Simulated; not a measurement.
# SnSeS: thermopower of holes and electrons

SnSeS, trigonal, space group P3m1 (No. 156); a = 3.734 Å and c = 6.108 Å. The bands were computed in the unnamed code with PBEsol on 18 × 18 × 10 k-points. The curves assume rigid bands and one relaxation time τ for all carriers.

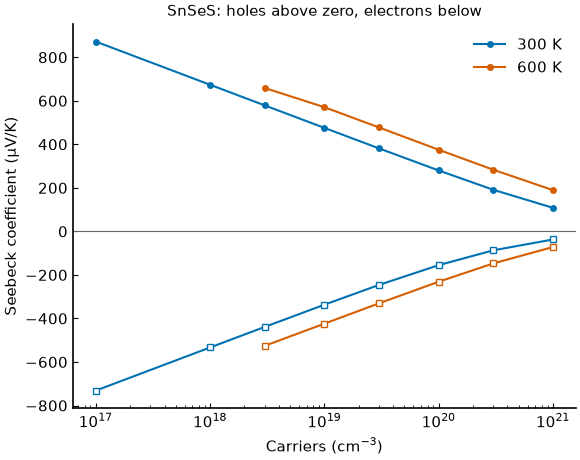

At 300 K and 10²⁰ carriers per cm³, S is 280 µV/K for holes and −155 µV/K for electrons. The density-of-states masses at 300 K, all valleys counted, are 5.3 m_e for holes and 1.4 m_e for electrons; the heavier side has the larger |S|. Between 10¹⁸ and 10¹⁹ cm⁻³ |S| of holes falls by 198 µV/K, close to (k_B/e) ln 10 = 198 µV/K, the step per tenfold doping when carriers are few enough for Boltzmann statistics. At every doping shown |S| is larger at 600 K than at 300 K. Points at which carriers of both signs conduct are left out, since they hang on the gap, which PBEsol underestimates as a rule. The bands have no spin–orbit coupling, which in a crystal with Sn shifts and splits the band edges somewhat. The run says nothing on whether this crystal structure is the stable one.

Wall times in the study that this comes from, which may hold more runs than are used here (unnamed code, PBEsol, SnSeS, 3 atoms, cutoff 420 eV), all on 2 threads of Intel Xeon Platinum 8488C (Sapphire Rapids), shared host:

| run | k-mesh | dense mesh | runs | wall time |
| --- | --- | --- | --- | --- |
| SCF | 6×6×4 | – | 1 | 2.6 s |
| cell relaxation | 9×9×4 | – | 2 | 11 to 24 s each |
| SCF, dense-mesh levels and bands, from a saved state | 9×9×4 | 18×18×10 | 1 | 17 s |
| SCF and states at listed k-points, from a saved state | 9×9×4 | – | 3 | 4.1 to 13 s each |
